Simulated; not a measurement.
# Li₂Ga: X-ray emission and the states behind it

Li₂Ga (space group Cmcm, No. 63), a = 4.562 Å, b = 9.542 Å and c = 4.364 Å. An r²SCAN calculation by the program (a plane-wave cutoff of 500 eV and 10 × 10 × 10 k-points); the density of states was taken on 14 × 14 × 12 k-points. Each emission line was made from the density of states around the emitting atom, broadened by 0.3 eV (Gaussian, full width) and by the core hole's lifetime, without transition matrix elements; energies count from the Fermi level, not from the core level.

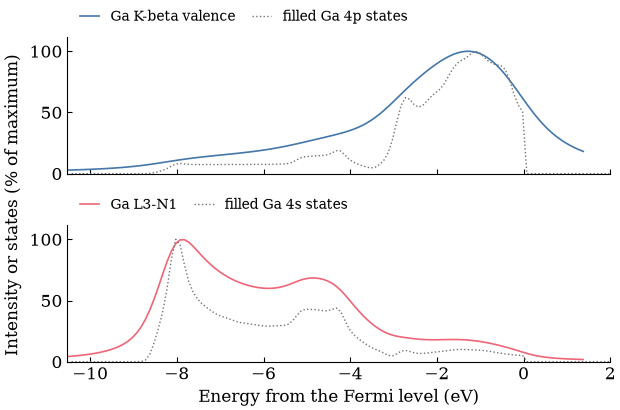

Maxima of at least 15 % of a line's height: Ga K-beta valence at −1.3 eV; Ga L3-N1 at −7.8 eV (100 %) and −4.8 eV (69 %). Each line shows only some of the states around its own atom: Ga K-beta valence the p states of Ga; Ga L3-N1 the s states of Ga.

Run time: 18 s on 4 threads of AMD EPYC 9R14 (Zen 4), shared host (SCF, bands and DOS, r2SCAN, Li2Ga, 6 atoms, k-mesh 10×10×10, cutoff 500 eV, dense mesh 14×14×12).
